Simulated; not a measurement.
# SrO (Fm-3m):Ag_Sr, thermodynamic levels from a 54-atom cell

Charge states of Ag_Sr in SrO (Fm-3m), set against the band edges. Model: a cell of 54 host atoms with 1 Sr taken out and 1 Ag put in.

Calculated with an electronic-structure code; place-levels on r2SCAN runs: charge-transition levels and formation energies with image-charge correction and potential alignment at the atomic sites; PAW set soft_1.

## (1) The structure

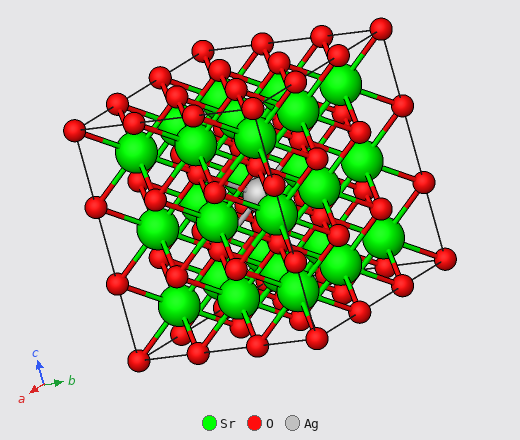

Start, viewed slightly off an axis; strontium green, oxygen red, silver light grey. Bonds to atoms that aren't drawn are left out. Some periodic images of atoms are drawn too.

The cell holds 54 atoms: 26 Sr, 27 O and 1 Ag. Its edges and angles: a = 10.947 Å, b = 10.947 Å, c = 10.947 Å, α = 60.0°, β = 60.0°, γ = 60.0°. It derives from SrO (space group Fm-3m). Nearest the centre at fractional (0.500, 0.500, 0.500): Ag27 at 0.00 Å, O30 at 2.58 Å, O36 at 2.58 Å, O52 at 2.58 Å, O48 at 2.58 Å, O46 at 2.58 Å, O34 at 2.58 Å, Sr11 at 3.65 Å.

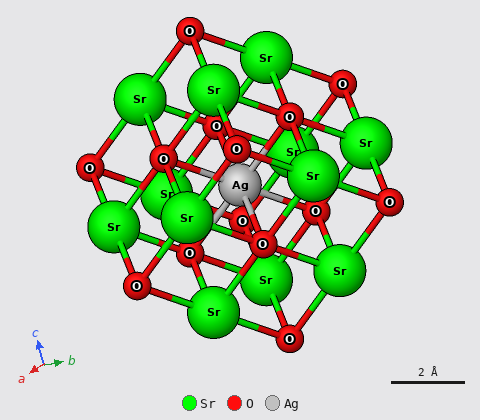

The atoms within 5 Å of the centre.

The host's dielectric constants go in as inputs: 3.86 for the electrons alone, 21.43 with the ions, computed on the host (DFPT, PBEsol, on the r2SCAN cell), and a cell off the functional's own equilibrium shifts the ionic part.

The cell's shortest repeat is 10.9 Å.

## (2) What was run first

A transition level is the Fermi level at which two charge states cost the same, so each charge needs its own total energy, at its own relaxed structure.

Each atom starts 0.05 Å or so off its site in a random direction: a symmetric start keeps its symmetry, and would miss off-centre moves and Jahn–Teller distortions. Forces are taken at one point at (¼, ¼, ¼). The cell holds 1 electron more than the neutral one, with a uniform background that keeps it neutral on the whole.

The sampling was tested on the host first: at the k-points planned (1x1x1 shifted 0.25 0.25 0.25) its energy lies 0.003 eV an atom from the dense-mesh value, under the bound of 0.02 eV set for this test; that bounds the host's error, not the defect's.

One of the inputs; charge, spin and start change from state to state.

Contents of qm1.relax/input.yaml:

```yaml
crystal:
  lattice:
    - [0.0, 7.74040792, 7.74040792]
    - [7.74040792, 0.0, 7.74040792]
    - [7.74040792, 7.74040792, 0.0]
  atoms:
    - { symbol: Sr, position: [0.16666667, 0.16666667, 0.16666667] }
    - { symbol: O, position: [0.0, 0.0, 0.0] }
[... 6 atom lines left out ...]
    - { symbol: Sr, position: [0.16666667, 0.5, 0.5] }
[... 1 atom line left out ...]
    - { symbol: Sr, position: [0.16666667, 0.5, 0.83333333] }
[... 3 atom lines left out ...]
    - { symbol: Sr, position: [0.16666667, 0.83333333, 0.5] }
[... 2 atom lines left out ...]
    - { symbol: O, position: [0.0, 0.66666667, 0.66666667] }
[... 2 atom lines left out ...]
    - { symbol: Sr, position: [0.5, 0.16666667, 0.5] }
[... 1 atom line left out ...]
    - { symbol: Sr, position: [0.5, 0.16666667, 0.83333333] }
[... 1 atom line left out ...]
    - { symbol: Sr, position: [0.5, 0.5, 0.16666667] }
[... 1 atom line left out ...]
    - { symbol: Ag, position: [0.5, 0.5, 0.5] }
[... 1 atom line left out ...]
    - { symbol: Sr, position: [0.5, 0.5, 0.83333333] }
    - { symbol: O, position: [0.33333333, 0.33333333, 0.66666667] }
    - { symbol: Sr, position: [0.5, 0.83333333, 0.16666667] }
[... 1 atom line left out ...]
    - { symbol: Sr, position: [0.5, 0.83333333, 0.5] }
    - { symbol: O, position: [0.33333333, 0.66666667, 0.33333333] }
[... 1 atom line left out ...]
    - { symbol: O, position: [0.33333333, 0.66666667, 0.66666667] }
[... 2 atom lines left out ...]
    - { symbol: Sr, position: [0.83333333, 0.16666667, 0.5] }
[... 3 atom lines left out ...]
    - { symbol: Sr, position: [0.83333333, 0.5, 0.16666667] }
[... 1 atom line left out ...]
    - { symbol: Sr, position: [0.83333333, 0.5, 0.5] }
    - { symbol: O, position: [0.66666667, 0.33333333, 0.33333333] }
[... 1 atom line left out ...]
    - { symbol: O, position: [0.66666667, 0.33333333, 0.66666667] }
[... 3 atom lines left out ...]
    - { symbol: O, position: [0.66666667, 0.66666667, 0.33333333] }
[... 1 atom line left out ...]
    - { symbol: O, position: [0.66666667, 0.66666667, 0.66666667] }
  host:
    repeats: [3, 3, 3]
    atoms:
      - { symbol: Sr, position: [0.5, 0.5, 0.5] }
      - { symbol: O, position: [0.0, 0.0, 0.0] }
total_charge: -1
basis:
  ecutwfc: 500
  xc_grid: 2
hamiltonian:
  xc: r2scan
  pseudopotentials: { kind: paw, paw: { folder: soft_1 } }
kpoints:
  mp_grid: { grid: [1, 1, 1], shift: [0.25, 0.25, 0.25] }
scf:
  occupations: { method: fixed }
  max_iter: 100
output:
  forces: true
  charged_corrections:
    epsilon: 3.86
    static_epsilon: 21.43
    defect_position: [0.5, 0.5, 0.5]
relax:
  f_tol: 0.02
  max_steps: 80
  random_displacement: { amplitude: 0.05, seed: 211 }
checkpoint:
  write: "../qm1.relax.run"
  compress: false
  write_wavefunctions: true
  write_every: 100000
```

Run with:

```
$ dft run input.yaml --threads 4 --pin off --max-ram 15073MiB --backend cpu --events-out ev --progress --plain --runs-dir out
```

The relaxed structure is kept and the sampling changed to a 2×2×2 shifted mesh.

The run of this state that the levels use, under r2SCAN:

Contents of qm1.point/input.yaml:

```yaml
crystal:
  checkpoint: "../qm1.relax.run"
  host: checkpoint
total_charge: -1
basis:
  ecutwfc: 500
  xc_grid: 2
hamiltonian:
  xc: r2scan
  pseudopotentials: { kind: paw, paw: { folder: soft_1 } }
kpoints:
  mp_grid: { grid: [2, 2, 2], shift: [0.5, 0.5, 0.5] }
scf:
  occupations: { method: fermi_dirac, width: 0.01 }
  max_iter: 100
output:
  forces: true
  eigenvalues: true
  charged_corrections:
    epsilon: 3.86
    static_epsilon: 21.43
    defect_position: [0.5, 0.5, 0.5]
  eigenstates: { localisation: true }
  populations: true
  band_densities: [{ bands: [v1, v1] }, { bands: [c1, c1] }]
  write_density: true
  write_potential: true
  volumetric_format: npy
checkpoint:
  read: "../qm1.relax.run"
  write: "../qm1.point.run"
  compress: false
  write_wavefunctions: false
  write_every: 100000
```

Relaxations under r2SCAN at one point at (¼, ¼, ¼); times on 4 threads of Arm Neoverse V1, shared host:

```csv
charge,moment (μB),occupations,outcome,steps,largest displacement against the far atoms (Å),time
−1,0,fixed,converged,6,0.12,2.4 min
0,1,fixed,converged,9,0.21,9.6 min
+1,0,fixed,not converged,-,-,2 min
+1,0,fermi-dirac,converged,15,0.49,7.7 min
+1,2,fixed,converged,5,0.11,5.3 min
```

Single points under r2SCAN at a 2×2×2 shifted mesh; times on 4 threads of Arm Neoverse V1, shared host:

```
charge  moment (μB)  occupations    outcome     time
    −1            0  fermi-dirac  converged  2.2 min
     0            1  fermi-dirac  converged    5 min
    +1            0  fermi-dirac  converged  2.4 min
    +1            2  fermi-dirac  converged    5 min
```

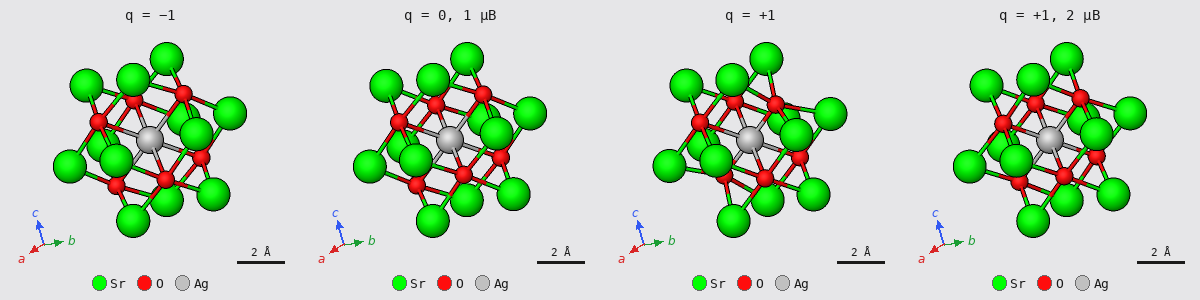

The structures near the centre after relaxation with r2SCAN, by charge.

Distances (Å) from Ag27 to the nearest atoms after relaxation with r2SCAN:

```csv
charge,moment (μB),1.,2.,3.,4.,5.,6.
−1,0,O 2.69,O 2.69,O 2.69,O 2.70,O 2.70,O 2.70
0,1,O 2.37,O 2.37,O 2.68,O 2.68,O 2.68,O 2.68
+1,0,O 2.09,O 2.09,O 2.61,O 2.61,O 2.64,O 2.64
+1,2,O 2.47,O 2.47,O 2.47,O 2.47,O 2.47,O 2.47
```

## (3) place-levels, r2SCAN

A charged cell interacts with its images and the background, and its potential has another zero than the host's. place-levels removes the first by a point-charge model, screened by the static dielectric constant since the ions have relaxed around the charge, and the second by comparing potentials at atoms far from the defect.

The host is a run of the defect-free crystal in the same cutoffs, grids and k-points, so that basis and sampling errors cancel in part in the differences. Its band edges come from a run of the primitive cell that searches the zone for them. Chemical potentials are energies per atom of Sr (fcc) and Ag (fcc), run with the same functional and cutoff.

Contents of levels.point.yaml:

```yaml
host:
  run: host.point.run
  levels_from: { run: edges.point.run }
states: [qm1.point.run, q0_M1.point.run, qp1.point.run, qp1_M2.point.run]
geometry_from:
  qm1.point.run: qm1.relax.run
  q0_M1.point.run: q0_M1.relax.run
  qp1.point.run: qp1.relax_smeared.run
  qp1_M2.point.run: qp1_M2.relax.run
chemical_potentials:
  Sr:
    energy: -3555.131429
    dataset: "<sha256 of the dataset>"
  Ag:
    energy: -7604.007073
    dataset: "<sha256 of the dataset>"
epsilon: 3.86
static_epsilon: 21.43
vertical:
  - { from: qm1.point.run, to: qm1.point_neutral.run }
  - { from: qp1.point.run, to: qp1.point_neutral.run }
  - { from: qp1_M2.point.run, to: qp1_M2.point_neutral.run }
```

Run with:

```
$ dft place-levels levels.point.yaml -- --threads 4 --pin off --max-ram 15073MiB
```

Numbers of over 12 decimals in the logs are rounded to 6 here.

What it wrote:

```text
[... repeated set-up lines and file paths are left out, and long positions are rounded to six places ...]
(+1/0) 0.271 eV above the valence edge, 3.528 eV under the conduction edge
(0/-1) 0.627 eV above the valence edge, 3.172 eV under the conduction edge
formation energy of charge +1: +5.995 eV with the Fermi level at the valence edge
formation energy of charge 0: +6.266 eV with the Fermi level at the valence edge
formation energy of charge -1: +6.893 eV with the Fermi level at the valence edge
vertical -1 to 0: no energy, since no alignment is typed
  the change from vertical[0].from (qm1.point.run) to vertical[0].to (qm1.point_neutral.run): by its potential at epsilon 3.86 it stands at 0.500 0.500 0.500, with an rms radius of about 3.5 Å (2.0 2.0 2.0 Å across the planes of the cell's vectors); [...]
vertical +1 to 0: no energy, since no alignment is typed
  the change from vertical[1].from (qp1.point.run) to vertical[1].to (qp1.point_neutral.run): by its spins about the atoms it stands at 0.500 0.499 0.500, with an rms radius of about 2.3 Å (1.3 1.3 1.3 Å across the planes of the cell's vectors); [...]
vertical +1 to 0: no energy, since no alignment is typed
  the change from vertical[2].from (qp1_M2.point.run) to vertical[2].to (qp1_M2.point_neutral.run): by its potential at epsilon 3.86 it stands at 0.500 0.500 0.500, with an rms radius of about 2.8 Å (1.6 1.6 1.6 Å across the planes of the cell's vectors); [...]
  edges by r2scan of host.levels_from (edges.point.run), its mesh sampled to repeats of 32.84 Å (the valence edge +0.086 eV and the conduction edge -0.223 eV from those of the host's own run), gap 3.799 eV; the host is sampled to repeats of 21.89 Å
  the defect's cells are sampled to repeats of 21.89 Å, like sampling
  charge +1: -115481.3438 eV with its correction of +0.112 eV, at epsilon 21.43, aligned at sites: +0.0128 eV, mean over 21 atomic sites at or beyond 5.47 Å from the defect at [0.5000, 0.5000, 0.5000], with +0.000000 for the charge's moments and without [...]
  charge 0: +0.000 eV for its dipole among its images, +0.000 omitted
  charge -1: -115465.4142 eV with its correction of +0.122 eV, at epsilon 21.43, aligned at sites: -0.0230 eV, mean over 21 atomic sites at or beyond 5.47 Å from the defect at [0.5000, 0.5000, 0.5000], with +0.000000 for the charge's moments and without [...]
  charge +1: states[2] (qp1.point.run) stands 0.105 eV higher, with a moment of 0.00 μB against 2.00
  of states[3] (qp1_M2.point.run): it parts from the run at its places by a charge that spreads by about 1.6 Å along one vector (1.5 Å or more is wide), by its potential at epsilon 3.86, taken for that of held ions (one typed too small widens it), where the [...]
  of states[1] (q0_M1.point.run): its alignment with the host at atomic sites is doubtful: the cell is too small to show whether the defect's potential has decayed: take a larger one; stability_check_not_made
  of states[0] (qm1.point.run): it parts from the run at its places by a charge that spreads by about 2 Å along one vector (1.5 Å or more is wide), by its potential at epsilon 3.86, taken for that of held ions (one typed too small widens it), where the cell [...]
  of states[2] (qp1.point.run): its alignment with the host at atomic sites is doubtful: the cell is too small to show whether the defect's potential has decayed: take a larger one
  of vertical[0].from (qm1.point.run): it parts from the run at its places by a charge that spreads by about 2 Å along one vector (1.5 Å or more is wide), by its potential at epsilon 3.86, taken for that of held ions (one typed too small widens it), where the [...]
  vertical[0].to (qm1.point_neutral.run): levels filled in part (TS 0.011 eV): its energy is of no whole electron's
  of vertical[0].to (qm1.point_neutral.run): stability_check_not_made
  of vertical[1].to (qp1.point_neutral.run): stability_check_not_made
  of vertical[2].from (qp1_M2.point.run): stability_check_not_made; [...]
  vertical[2].to (qp1_M2.point_neutral.run): levels filled in part (TS 0.013 eV): its energy is of no whole electron's
  of vertical[2].to (qp1_M2.point_neutral.run): it set out from the moments of a save, which an earlier run chose (saved_moments_taken); stability_check_not_made
```

The job ended after 0.54 s (4 threads of Arm Neoverse V1, shared host).

Levels between the charges placed, in eV above the valence top:

```
        gap (eV)  (+1/0)  (0/−1)
r2SCAN      3.80    0.27    0.63
```

Corrections by state:

```
charge  moment (μB)  image terms and alignment (eV)  band filling (eV)  ε used  over the lowest of its charge, as the program ranks them, band filling apart (eV)
    +1          2.0                           0.112                  -   21.43                                                                              0.000
     0          1.0                           0.000                  -       -                                                                              0.000
    −1          0.0                           0.122                  -   21.43                                                                              0.000
    +1          0.0                           0.113                  -   21.43                                                                              0.105
```

The charged structures listed were also run neutral, and place-levels reads from each pair, by the potential or the spins, how wide the charge is by which they differ; that can be the carrier of either run.

```csv
charge,rms radius (Å),spread where it is widest against the cell (Å),wide from (Å),reading
+1,2.8,1.62,1.55,wide
−1,3.5,2.03,1.55,wide
```

The neutral runs of these pairs need not share the spin of the lowest neutral state, and very wide values only mean spread over the cell.

From the program's caveats on the states, each cut to its opening words:

- charge +1 (2 μB): it parts from the run at its places by a charge that spreads by about 1.6 Å along one vector (1.5 Å or more is wide), by its potential at epsilon 3.86, taken [...]
- charge +1 (2 μB), 0 (1 μB), −1, +1: its alignment with the host at atomic sites is doubtful: the cell is too small to show whether the defect's potential has decayed: take a larger one
- charge +1 (2 μB), 0 (1 μB): flagged: stability check not made
- charge −1: it parts from the run at its places by a charge that spreads by about 2 Å along one vector (1.5 Å or more is wide), by its potential at epsilon 3.86, taken for [...]

The host's formation energy from the elements is -2.976 eV per atom; it sets how far the chemical potentials can move.

Limit set by the element alone; other compounds of these elements are not counted. Chemical potentials from the elements' reference states: O 0.00 eV, Sr -5.95 eV, Ag 0.00 eV. Formation energy by charge state (O-rich; gap 3.80 eV):

```csv
charge,at valence top (eV),at conduction bottom (eV),correction included (eV)
+1,0.04,3.84,0.11
0,0.31,0.31,0.00
−1,0.94,-2.86,0.12
```

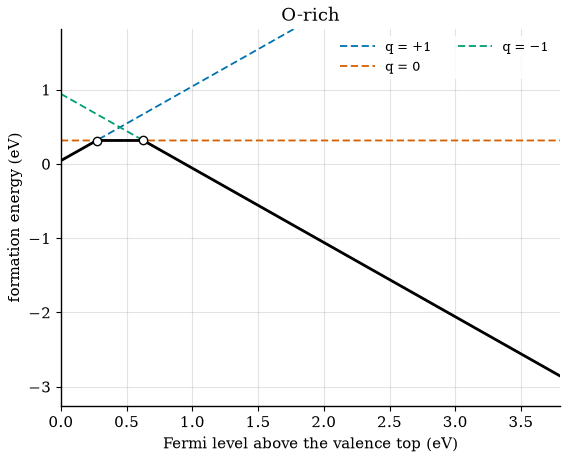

Formation energy against Fermi level; the thick line follows the lowest charge state and circles mark the transition levels.

Limit set by the element alone; other compounds of these elements are not counted. Chemical potentials from the elements' reference states: Sr 0.00 eV, O -5.95 eV, Ag 0.00 eV. Formation energies (Sr-rich), with the Fermi level at the valence top and at the conduction bottom (gap 3.80 eV):

```csv
charge,at valence top (eV),at conduction bottom (eV),correction included (eV)
+1,5.99,9.79,0.11
0,6.27,6.27,0.00
−1,6.89,3.09,0.12
```

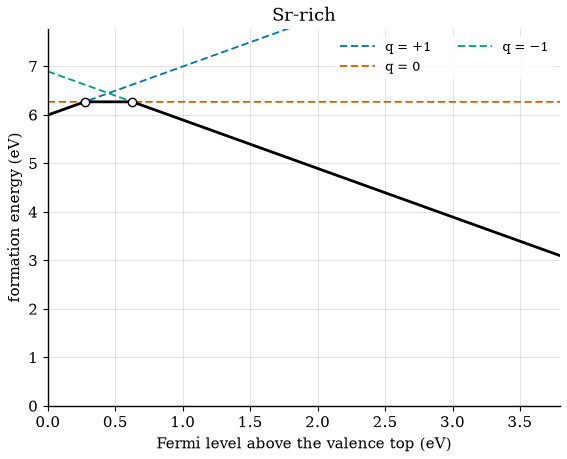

Formation energy against Fermi level; the thick line follows the lowest charge state and circles mark the transition levels.

Charge transition levels, in eV, zero at the valence-band top of the host:

```
       conduction bottom  valence top
Ag_Sr               3.80         0.00
```

```csv
,level,energy (eV)
Ag_Sr,(+1/0),0.27
Ag_Sr,(0/−1),0.63
```

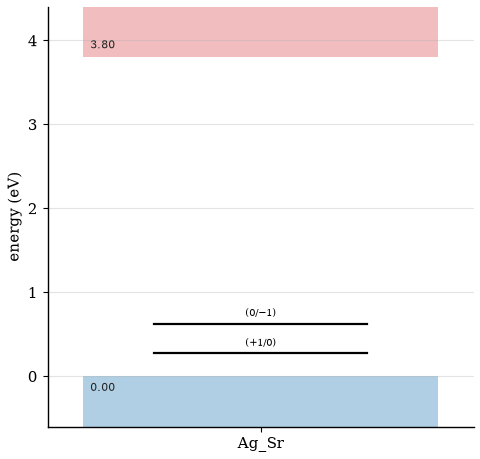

Charge transition levels. Shaded: valence and conduction bands.

## (4) Summary of results

| Property | Result |
| --- | --- |
| gap of the host | 3.80 eV (r2SCAN) |
| level (plus 1/0) | 0.27 eV above the valence top |
| level (0/minus 1) | 0.63 eV above the valence top |
| lowest of the charges placed, just above the valence top (0.02 eV) | +1 |
| lowest of the charges placed, just below the conduction bottom (0.02 eV) | −1 |
| lowest formation energy at mid-gap of the charges run, O-rich | -0.96 eV |
| lowest formation energy at mid-gap of the charges run, Sr-rich | 4.99 eV |

**Reading.** Of the charges placed (−1, 0 and +1), the lowest changes at 0.27 eV (+1/0) and 0.63 eV (0/−1) above the valence top, in a gap of 3.80 eV. Charges above +1 and below −1 were not placed, so these runs say nothing of levels that involve them. States placed: +1 at 2 μB and 0 μB; 0 at 1 μB; −1 at 0 μB. Other spin states or structures, where not listed, weren't placed. Ag is taken at its element; compounds, which aren't counted here, bound the chemical potentials and would shift these formation energies. The program doubts the alignment of potentials for at least one state, a sign that the cell is small. Limits: r2SCAN makes the gap too small and tends to spread out bound carriers; where a gas molecule sets a chemical potential or the host's formation energy, its binding is uncorrected; spin–orbit coupling, which can matter with heavy atoms, is left out.

[Logs are printed without paths, hosts, clocks, repeated set-up lines and the standing remarks that a program may print on its own settings, such as how far it seeks lower states.]

[Hosts, paths, dates, database ids (printed as entryN), source tags and the programs' standing remarks are cut or masked in the printed files.]

[Where a table of states has a column of steps, it counts the stored structures, which are thinned; the runs took as many ionic steps or more.]

[A defect's name tells the site on which it was built; relaxed atoms can leave that site.]

[For some hosts the program warned that the k-mesh of the response run may be too coarse for force constants and the static dielectric constant; such warnings are not shown here.]
